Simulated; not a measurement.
# Geometry relaxation, with input and output: LiFePO$_{4}$ (part 1 of 3)

The run: geometry relaxation of LiFePO$_{4}$ (Pnma, 28 atoms in the cell). Method and program: DFT, PBE, plane-wave PAW, default files, scalar-relativistic, frozen cores, spin-polarised.

The structure derives from an entry of the Crystallography Open Database. It belongs to a series of runs on one base structure; here: ions relaxed at fixed cell. Figures and captions count atoms from 1; the log counts them from 0 in places.

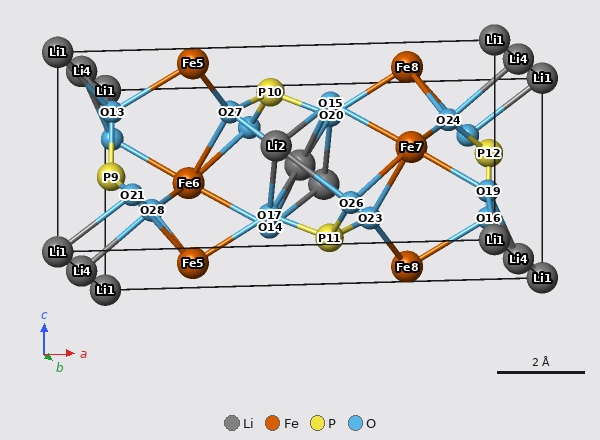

**Figure 1.** The starting structure (ball-and-stick view of the cell of the calculation, seen at an oblique angle; atoms are numbered from 1 in the order of the input).

Input file
```yaml
crystal:
  lattice:
    - [10.3244, 0.0, 0.0]
    - [0.0, 6.0064, 0.0]
    - [0.0, 0.0, 4.6901]
  atoms:
    - { symbol: Li, position: [0.0, 0.0, 0.0] }
    - { symbol: Li, position: [0.5, 0.0, 0.5] }
    - { symbol: Li, position: [0.5, 0.5, 0.5] }
    - { symbol: Li, position: [0.0, 0.5, 0.0] }
    - { symbol: Fe, position: [0.282211, 0.25, 0.97472], spin: 4.0 }
    - { symbol: Fe, position: [0.217789, 0.75, 0.47472], spin: 4.0 }
    - { symbol: Fe, position: [0.782211, 0.25, 0.52528], spin: 4.0 }
    - { symbol: Fe, position: [0.717789, 0.75, 0.02528], spin: 4.0 }
    - { symbol: P, position: [0.094859, 0.25, 0.41827] }
    - { symbol: P, position: [0.405141, 0.75, 0.91827] }
    - { symbol: P, position: [0.594859, 0.25, 0.08173] }
    - { symbol: P, position: [0.905141, 0.75, 0.58173] }
    - { symbol: O, position: [0.09697, 0.25, 0.7426] }
    - { symbol: O, position: [0.40303, 0.75, 0.2426] }
    - { symbol: O, position: [0.59697, 0.25, 0.7574] }
    - { symbol: O, position: [0.90303, 0.75, 0.2574] }
    - { symbol: O, position: [0.4572, 0.25, 0.20584] }
    - { symbol: O, position: [0.0428, 0.75, 0.70584] }
    - { symbol: O, position: [0.9572, 0.25, 0.29416] }
    - { symbol: O, position: [0.5428, 0.75, 0.79416] }
    - { symbol: O, position: [0.16557, 0.04656, 0.28492] }
    - { symbol: O, position: [0.33443, 0.95344, 0.78492] }
    - { symbol: O, position: [0.66557, 0.45344, 0.21508] }
    - { symbol: O, position: [0.83443, 0.54656, 0.71508] }
    - { symbol: O, position: [0.83443, 0.95344, 0.71508] }
    - { symbol: O, position: [0.66557, 0.04656, 0.21508] }
    - { symbol: O, position: [0.33443, 0.54656, 0.78492] }
    - { symbol: O, position: [0.16557, 0.45344, 0.28492] }
magnetization:
  spin_polarized: true
kpoints:
  mp_grid: { grid: [3, 4, 5] }
scf:
  occupations: { method: fermi_dirac, width: 0.02 }
hamiltonian:
  xc: pbe
  pseudopotentials: { kind: paw, frozen_core: stored }
output:
  forces: true
  stress: true
  populations: true
  efg: { quadrupole_moments_barn: { Li: -0.0401, Fe: 0.16, O: -0.02558 } }
relax:
  f_tol: 0.02
  max_steps: 60
```

Hardware: 4 threads of AMD EPYC (Zen 3), 189 GiB of memory available, shared host.

Command:
```bash
dft run input.yaml --threads 4 --pin off --max-ram 8192MiB --backend cpu --events-out ev --progress --plain --runs-dir out
```

Output
```
Warning: output.stress: scf.convergence.dr2_threshold = 1e-7 eV (the SCF's general default) is looser than the 2.8e-9 eV advised for a printed stress (1e-10 eV for each atom of the cell: 28). What an SCF threshold leaves in a stress goes as its square root, and in the free energy as the threshold itself, and one threshold admits the most on a small cell: of the crystals measured, under no hybrid functional and no lock of the moments, on runs that ended without the residual-converged pass, on stresses that held no estimate of that error, the worst erred by over 100 MPa in a component at 1e-7 eV an atom and by under 5 at 1e-10. Every solve of this run answers to scf.convergence.dr2_threshold, and the tensor of one is reported: a single SCF on the reported geometry and on this run's grids (its basis.xc_grid and basis.ecutrho_ratio typed), with scf.convergence.dr2_threshold at 2.8e-9 eV or tighter, prints it and tightens no other solve. Else set scf.convergence.dr2_threshold to 2.8e-9 eV or tighter. The threshold is an SCF's pass mark: one that does not reach it within its budget of iterations ends unconverged, or closes short of it on a stop that the run arms, and scf.convergence.dr2_threshold's page says what that costs each kind of run
Engine: dft, x86_64-unknown-linux-gnu
Pseudopotentials: kind: paw
Pseudopotential: Li, paw, valence charge 3, recommended cutoff 420 eV (normal), Li.paw
Pseudopotential: Fe, paw, valence charge 16, recommended cutoff 420 eV (normal), Fe.paw
Pseudopotential: P, paw, valence charge 5, recommended cutoff 420 eV (normal), P.paw
Pseudopotential: O, paw, valence charge 6, recommended cutoff 420 eV (normal), O.paw
Functional definition: PBE
  parameter kappa = 0.804
  parameter beta = 0.06672455060314922
  exchange = pbe_x(kappa = kappa, mu = beta*pi^2/3)
  correlation = pbe_c(beta = beta)
Crystal: 28 atoms, lattice volume = 290.845 Å³
Basis set: ecut = 420 eV, 5685 PW (Γ), exchange–correlation on 144×90×64 points (8 copies of the dense FFT grid, shifted against one another)
Bands: 132, of which v1, the nominal top of the filled ones, is band 96 counted from 1 (95 counted from 0)
Symmetry: 8 space group operations
Space group: Pnma (ITA 62), of the structure as read, at distance tolerance 6.6e-5 Å
Magnetic group: BNS 62.441 (UNI 539), of the structure as read, at distance tolerance 6.6e-5 Å
k-points: 18 of 60
Non-local potential: Li, projectors of the file, l = 0: 3, l = 1: 2, l = 2: 1
Non-local potential: Fe, projectors of the file, l = 0: 3, l = 1: 2, l = 2: 3, l = 3: 1
Non-local potential: P, projectors of the file, l = 0: 2, l = 1: 2, l = 2: 2
Non-local potential: O, projectors of the file, l = 0: 2, l = 1: 2, l = 2: 1
PAW form: soft (Blöchl's): semilocal exchange-correlation on the pseudo side does not see the compensation charge
PAW one-centre angular grid: Li, 110 points (default); XC on 64 Gauss nodes
PAW one-centre angular grid: Fe, 590 points (default); XC on 64 Gauss nodes
PAW one-centre angular grid: P, 110 points (default); XC on 64 Gauss nodes
PAW one-centre angular grid: O, 110 points (default); XC on 64 Gauss nodes
Initial density: superposition of atomic densities (chi_scale 0.1, normalization cell, long waves kept (reshape's long-wave potential 0.17 eV rms))
Starting moments: Σ|m| = 16 μB on 4 of 28 sites
Initial wavefunctions: pseudopotential atomic-orbital guess
Functional: x = pbe(κ = 0.804, μ = 0.2195149727645171), c = pbe(β = 0.06672455060314922)
SCF iter   1: F=—  HF=-30870.546644 eV  |F-HF|=—  |Δ(HF+E_count)|=         —  Δρ=8.72e-2 (↑8.65e-2 ↓8.72e-2)  dr2=7.85e1  dr2_m=9.42e-1  M=16.000 μB ∫|m|=16.001 μB  β_m=0.30  ethr=3.10e-3  ⟨swp⟩=6.7  Hψ=20882  notcnv=0  defer=220
Mixer restart at iter 1: flushing history
preconditioner: auto → Kerker (q_TF=auto, 2.546 Å⁻¹)  [metal: Δε(μ)=0.003 eV  Ē_g=14.720 eV  σ=0.020 eV  W_gap=0.04  n_scr=78 (ndim 8)  ℏωp=26.8 eV  f_vac=0.000  D(μ)=35.84/eV (n_scr^D=528)]
spin=Collinear: Kerker preconditioning applied to the charge; magnetization (m = ρ↑ − ρ↓) channel mixes plain (no charge-response kernel on spin).
SCF iter   2: F=—  HF=-30861.066043 eV  |F-HF|=—  |Δ(HF+E_count)|=    9.48e0  Δρ=4.42e-2 (↑4.42e-2 ↓4.25e-2)  dr2=2.44e1  dr2_m=3.22e-1  M=16.000 μB ∫|m|=16.011 μB  β_m=0.42  ethr=3.10e-3  ⟨swp⟩=3.0  Hψ=9628  notcnv=0  defer=909
SCF iter   3: F=—  HF=-30856.951212 eV  |F-HF|=—  |Δ(HF+E_count)|=         —  Δρ=2.24e-2 (↑1.61e-2 ↓2.24e-2)  dr2=4.52e0  dr2_m=1.57e-1  M=16.000 μB ∫|m|=16.042 μB  β_m=0.42  ethr=3.10e-3  ⟨swp⟩=3.0  Hψ=8836  notcnv=0  defer=913
Mixer restart at iter 3: flushing history
SCF iter   4: F=—  HF=-30856.474633 eV  |F-HF|=—  |Δ(HF+E_count)|=   4.77e-1  Δρ=1.84e-2 (↑1.16e-2 ↓1.84e-2)  dr2=2.25e0  dr2_m=1.39e-1  M=16.000 μB ∫|m|=16.059 μB  β_m=0.56  ethr=2.35e-3  ⟨swp⟩=2.1  Hψ=5793  notcnv=0  defer=913
SCF iter   5: F=—  HF=-30856.459076 eV  |F-HF|=—  |Δ(HF+E_count)|=   1.56e-2  Δρ=6.81e-3 (↑3.26e-3 ↓6.81e-3)  dr2=2.11e-1  dr2_m=2.48e-2  M=16.000 μB ∫|m|=16.086 μB  β_m=0.79  ethr=1.17e-3  ⟨swp⟩=3.8  Hψ=8602  notcnv=0  defer=913
SCF iter   6: F=—  HF=-30856.540343 eV  |F-HF|=—  |Δ(HF+E_count)|=         —  Δρ=2.73e-3 (↑2.35e-3 ↓2.73e-3)  dr2=5.29e-2  dr2_m=1.48e-3  M=16.000 μB ∫|m|=16.086 μB  β_m=0.79  ethr=1.10e-4  ⟨swp⟩=3.8  Hψ=9516  notcnv=0  defer=914
preconditioner: auto → Resta (q_TF=auto, 2.546 Å⁻¹)  ε∞=4.3  [insulator: Δε(μ)=0.355 eV  Ē_g=14.717 eV  σ=0.020 eV  W_gap=1.00  n_scr=78 (ndim 8)  ℏωp=26.8 eV  f_vac=0.045  D(μ)=0.00/eV (n_scr^D=0)  ε∞_Penn≈4.3]
spin=Collinear: Resta preconditioning applied to the charge; magnetization (m = ρ↑ − ρ↓) channel mixes plain (no charge-response kernel on spin).
SCF iter   7: F=—  HF=-30856.545682 eV  |F-HF|=—  |Δ(HF+E_count)|=   5.34e-3  Δρ=2.23e-3 (↑2.23e-3 ↓1.69e-3)  dr2=2.76e-2  dr2_m=1.06e-3  M=16.000 μB ∫|m|=16.080 μB  β_m=0.70  ethr=2.76e-5  ⟨swp⟩=3.1  Hψ=9099  notcnv=0  defer=914
SCF iter   8: F=—  HF=-30856.540001 eV  |F-HF|=—  |Δ(HF+E_count)|=   5.68e-3  Δρ=8.32e-4 (↑6.42e-4 ↓8.32e-4)  dr2=4.04e-3  dr2_m=3.23e-4  M=16.000 μB ∫|m|=16.080 μB  β_m=0.85  ethr=1.44e-5  ⟨swp⟩=2.8  Hψ=7054  notcnv=0  defer=912
SCF iter   9: F=—  HF=-30856.541397 eV  |F-HF|=—  |Δ(HF+E_count)|=   1.40e-3  Δρ=4.86e-4 (↑2.03e-4 ↓4.86e-4)  dr2=4.87e-4  dr2_m=1.49e-4  M=16.000 μB ∫|m|=16.079 μB  β_m=0.92  ethr=2.10e-6  ⟨swp⟩=2.2  Hψ=7444  notcnv=0  defer=912
SCF iter  10: F=—  HF=-30856.541873 eV  |F-HF|=—  |Δ(HF+E_count)|=   4.76e-4  Δρ=2.55e-4 (↑1.06e-4 ↓2.55e-4)  dr2=1.29e-4  dr2_m=3.66e-5  M=16.000 μB ∫|m|=16.079 μB  β_m=0.96  ethr=2.54e-7  ⟨swp⟩=2.7  Hψ=8674  notcnv=0  defer=912
SCF iter  11: F=—  HF=-30856.541979 eV  |F-HF|=—  |Δ(HF+E_count)|=   1.07e-4  Δρ=1.78e-4 (↑8.04e-5 ↓1.78e-4)  dr2=5.76e-5  dr2_m=1.70e-5  M=16.000 μB ∫|m|=16.078 μB  β_m=0.94  ethr=6.69e-8  ⟨swp⟩=2.9  Hψ=8385  notcnv=0  defer=912
SCF iter  12: F=—  HF=-30856.542033 eV  |F-HF|=—  |Δ(HF+E_count)|=   5.35e-5  Δρ=1.11e-4 (↑5.08e-5 ↓1.11e-4)  dr2=2.93e-5  dr2_m=5.93e-6  M=16.000 μB ∫|m|=16.077 μB  β_m=0.97  ethr=3.00e-8  ⟨swp⟩=2.6  Hψ=8383  notcnv=0  defer=912
SCF iter  13: F=—  HF=-30856.542051 eV  |F-HF|=—  |Δ(HF+E_count)|=   1.79e-5  Δρ=1.57e-5 (↑7.77e-6 ↓1.57e-5)  dr2=8.92e-7  dr2_m=1.31e-7  M=16.000 μB ∫|m|=16.077 μB  β_m=0.98  ethr=1.53e-8  ⟨swp⟩=2.7  Hψ=8414  notcnv=0  defer=912
SCF iter  14: F=-30856.542052 eV  HF=-30856.542052 eV  |F-HF|=7.39e-8  |Δ(HF+E_count)|=   9.22e-7  Δρ=5.87e-6 (↑4.77e-6 ↓5.87e-6)  dr2=2.34e-7  dr2_m=8.19e-9  M=16.000 μB ∫|m|=16.077 μB  ethr=4.64e-10  ⟨swp⟩=2.0  Hψ=14686  notcnv=0
SCF 1 converged in 14 iterations: F = -30856.542052 eV  dr2 = 2.34e-7
  greatest PAW one-centre occupation: 1.005 electrons in one spin orbital (limit 2), on the Fe atom at site 7 (counted from 0), in its partial waves of l = 1
relax step   1: F+E_penalty+E_count = -30856.54205175 eV  Δ(F+E_penalty+E_count) = +0.000e0 eV  max|allowed force component| = 8.085e-1 eV/Å  Δτ_max = 0.0000 Å  (14 SCF iters, dr2 threshold 1.00e-5 eV, accepted)
Initial density: handed on by an earlier stage of this run
Starting moments: Σ|m| = 16 μB on 4 of 28 sites; this step starts from the density that it was given
Initial wavefunctions: those handed on with the density
iter 1 solved again at ethr=5.78e-6 eV; its pass at ethr=3.10e-3 eV (dr2=1.11e-2 eV) is discarded
SCF iter   1: F=—  HF=-30856.625455 eV  |F-HF|=—  |Δ(HF+E_count)|=         —  Δρ=1.59e-3 (↑1.21e-3 ↓1.59e-3)  dr2=1.20e-2  dr2_m=9.06e-4  M=16.000 μB ∫|m|=16.077 μB  β_m=0.65  ethr=5.78e-6  ⟨swp⟩=2.6  Hψ=15376  notcnv=0  defer=912
preconditioner: auto → Resta (q_TF=auto, 2.546 Å⁻¹)  ε∞=4.4  [insulator: Δε(μ)=0.353 eV  Ē_g=14.624 eV  σ=0.020 eV  W_gap=1.00  n_scr=78 (ndim 8)  ℏωp=26.8 eV  f_vac=0.052  D(μ)=0.00/eV (n_scr^D=0)  ε∞_Penn≈4.4]
spin=Collinear: Resta preconditioning applied to the charge; magnetization (m = ρ↑ − ρ↓) channel mixes plain (no charge-response kernel on spin).
SCF iter   2: F=—  HF=-30856.622938 eV  |F-HF|=—  |Δ(HF+E_count)|=   2.52e-3  Δρ=5.46e-4 (↑4.09e-4 ↓5.46e-4)  dr2=1.20e-3  dr2_m=1.23e-4  M=16.000 μB ∫|m|=16.077 μB  β_m=0.55  ethr=5.78e-6  ⟨swp⟩=2.1  Hψ=7222  notcnv=0  defer=912
SCF iter   3: F=—  HF=-30856.622818 eV  |F-HF|=—  |Δ(HF+E_count)|=   1.20e-4  Δρ=1.91e-4 (↑1.31e-4 ↓1.91e-4)  dr2=1.20e-4  dr2_m=1.52e-5  M=16.000 μB ∫|m|=16.077 μB  β_m=0.58  ethr=6.27e-7  ⟨swp⟩=2.0  Hψ=6867  notcnv=0  defer=912
SCF iter   4: F=-30856.622826 eV  HF=-30856.622833 eV  |F-HF|=6.71e-6  |Δ(HF+E_count)|=   1.47e-5  Δρ=9.75e-5 (↑4.53e-5 ↓9.75e-5)  dr2=2.63e-5  dr2_m=4.57e-6  M=16.000 μB ∫|m|=16.077 μB  ethr=2.13e-8  ⟨swp⟩=2.9  Hψ=16547  notcnv=0
SCF 2 converged in 4 iterations: F = -30856.622826 eV  dr2 = 2.63e-5
[... from here on the iterations of each SCF are left out, up to the last one ...]
relax step   2: F+E_penalty+E_count = -30856.62282598 eV  Δ(F+E_penalty+E_count) = -8.077e-2 eV  max|allowed force component| = 4.352e-1 eV/Å  Δτ_max = 0.0121 Å  (4 SCF iters, dr2 threshold 4.09e-5 eV, accepted)
preconditioner: auto → Resta (q_TF=auto, 2.546 Å⁻¹)  ε∞=4.4  [insulator: Δε(μ)=0.355 eV  Ē_g=14.546 eV  σ=0.020 eV  W_gap=1.00  n_scr=78 (ndim 8)  ℏωp=26.8 eV  f_vac=0.050  D(μ)=0.00/eV (n_scr^D=0)  ε∞_Penn≈4.4]
spin=Collinear: Resta preconditioning applied to the charge; magnetization (m = ρ↑ − ρ↓) channel mixes plain (no charge-response kernel on spin).
SCF 3 converged in 6 iterations: F = -30856.663913 eV  dr2 = 5.38e-6
relax step   3: F+E_penalty+E_count = -30856.66391278 eV  Δ(F+E_penalty+E_count) = -4.109e-2 eV  max|allowed force component| = 9.800e-2 eV/Å  Δτ_max = 0.0179 Å  (6 SCF iters, dr2 threshold 1.18e-5 eV, accepted)
preconditioner: auto → Resta (q_TF=auto, 2.546 Å⁻¹)  ε∞=4.4  [insulator: Δε(μ)=0.358 eV  Ē_g=14.549 eV  σ=0.020 eV  W_gap=1.00  n_scr=78 (ndim 8)  ℏωp=26.8 eV  f_vac=0.050  D(μ)=0.00/eV (n_scr^D=0)  ε∞_Penn≈4.4]
spin=Collinear: Resta preconditioning applied to the charge; magnetization (m = ρ↑ − ρ↓) channel mixes plain (no charge-response kernel on spin).
SCF 4 converged in 7 iterations: F = -30856.664718 eV  dr2 = 6.63e-8
relax step   4: F+E_penalty+E_count = -30856.66471794 eV  Δ(F+E_penalty+E_count) = -8.052e-4 eV  max|allowed force component| = 4.889e-2 eV/Å  Δτ_max = 0.0019 Å  (7 SCF iters, dr2 threshold 6.00e-7 eV, accepted)
SCF iter   1: F=—  HF=-30856.664774 eV  |F-HF|=—  |Δ(HF+E_count)|=         —  Δρ=7.20e-4 (↑2.84e-4 ↓7.20e-4)  dr2=8.16e-4  dr2_m=3.17e-4  M=16.000 μB ∫|m|=16.077 μB  β_m=0.65  ethr=3.89e-6  ⟨swp⟩=2.8  Hψ=9059  notcnv=0  defer=914
preconditioner: auto → Resta (q_TF=auto, 2.546 Å⁻¹)  ε∞=4.4  [insulator: Δε(μ)=0.362 eV  Ē_g=14.549 eV  σ=0.020 eV  W_gap=1.00  n_scr=78 (ndim 8)  ℏωp=26.8 eV  f_vac=0.050  D(μ)=0.00/eV (n_scr^D=0)  ε∞_Penn≈4.4]
spin=Collinear: Resta preconditioning applied to the charge; magnetization (m = ρ↑ − ρ↓) channel mixes plain (no charge-response kernel on spin).
SCF iter   2: F=—  HF=-30856.665127 eV  |F-HF|=—  |Δ(HF+E_count)|=   3.53e-4  Δρ=2.71e-4 (↑1.15e-4 ↓2.71e-4)  dr2=1.24e-4  dr2_m=4.30e-5  M=16.000 μB ∫|m|=16.077 μB  β_m=0.65  ethr=4.25e-7  ⟨swp⟩=2.9  Hψ=8773  notcnv=0  defer=914
SCF iter   3: F=—  HF=-30856.665162 eV  |F-HF|=—  |Δ(HF+E_count)|=   3.49e-5  Δρ=4.26e-5 (↑3.07e-5 ↓4.26e-5)  dr2=8.50e-6  dr2_m=4.75e-7  M=16.000 μB ∫|m|=16.077 μB  β_m=0.68  ethr=6.44e-8  ⟨swp⟩=2.1  Hψ=8135  notcnv=0  defer=914
SCF iter   4: F=—  HF=-30856.665162 eV  |F-HF|=—  |Δ(HF+E_count)|=   1.02e-7  Δρ=2.19e-5 (↑1.46e-5 ↓2.19e-5)  dr2=1.79e-6  dr2_m=1.46e-7  M=16.000 μB ∫|m|=16.077 μB  β_m=0.72  ethr=4.43e-9  ⟨swp⟩=3.6  Hψ=9334  notcnv=0  defer=914
SCF iter   5: F=—  HF=-30856.665162 eV  |F-HF|=—  |Δ(HF+E_count)|=   1.52e-7  Δρ=1.22e-5 (↑6.22e-6 ↓1.22e-5)  dr2=4.09e-7  dr2_m=6.09e-8  M=16.000 μB ∫|m|=16.077 μB  β_m=0.86  ethr=9.33e-10  ⟨swp⟩=2.4  Hψ=6630  notcnv=0  defer=914
SCF iter   6: F=—  HF=-30856.665162 eV  |F-HF|=—  |Δ(HF+E_count)|=   1.64e-7  Δρ=7.17e-6 (↑3.65e-6 ↓7.17e-6)  dr2=9.85e-8  dr2_m=3.13e-8  M=16.000 μB ∫|m|=16.077 μB  β_m=0.93  ethr=2.13e-10  ⟨swp⟩=2.2  Hψ=7741  notcnv=0  defer=914
SCF iter   7: F=-30856.665163 eV  HF=-30856.665163 eV  |F-HF|=2.18e-8  |Δ(HF+E_count)|=   8.59e-8  Δρ=7.11e-6 (↑2.63e-6 ↓7.11e-6)  dr2=6.52e-8  dr2_m=3.31e-8  M=16.000 μB ∫|m|=16.077 μB  ethr=5.13e-11  ⟨swp⟩=2.9  Hψ=15118  notcnv=0
SCF 5 converged in 7 iterations: F = -30856.665163 eV  dr2 = 6.52e-8
relax step   5: F+E_penalty+E_count = -30856.66516251 eV  Δ(F+E_penalty+E_count) = -4.446e-4 eV  max|allowed force component| = 6.177e-3 eV/Å  Δτ_max = 0.0033 Å  (7 SCF iters, accepted)
```

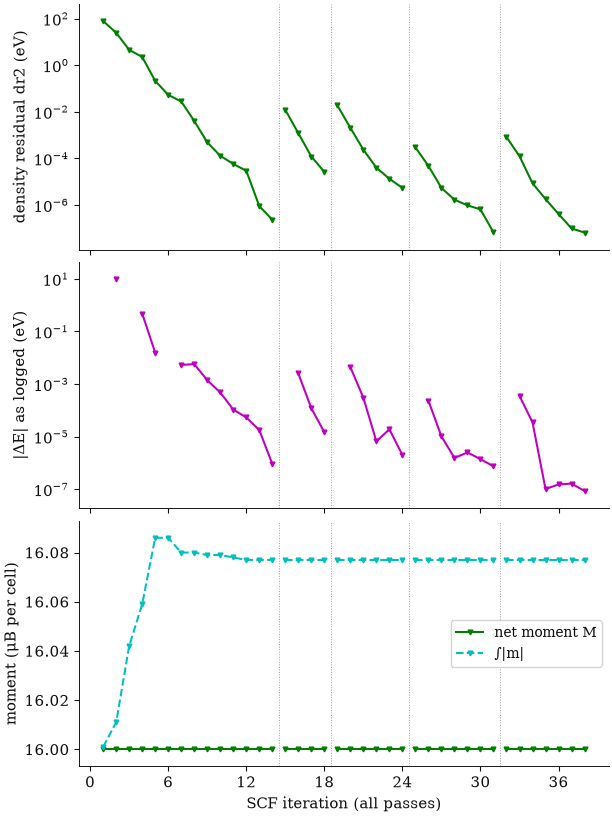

**Figure 2.** Convergence of the self-consistent field: density residual dr2, size of the energy change and magnetic moment against the SCF iteration. The dotted lines part the SCF passes of the relaxation: geometry steps, rejected trials and re-solves on a re-selected basis. The 5 passes take 4 to 14 iterations each, 38 in all. The net moment stays at 16.0 μB per cell.

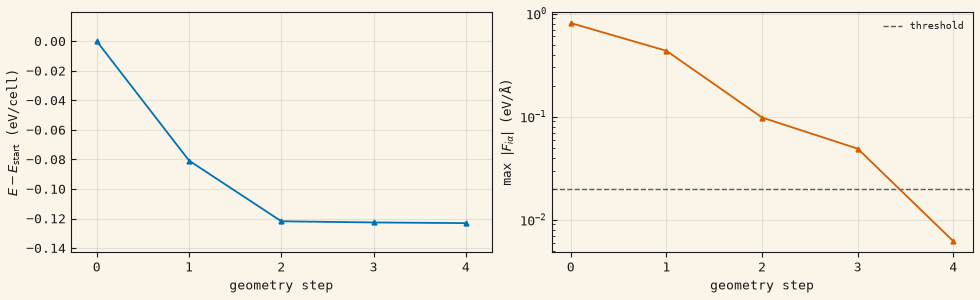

**Figure 3.** Progress of the relaxation, step by step (the first geometry is step 0 here and step 1 in the log).

Run time: the run behind this (28 atoms in its input) took 6.2 min (wall time) on 4 threads of AMD EPYC (Zen 3). The machine was shared with other jobs. The program was a development build.
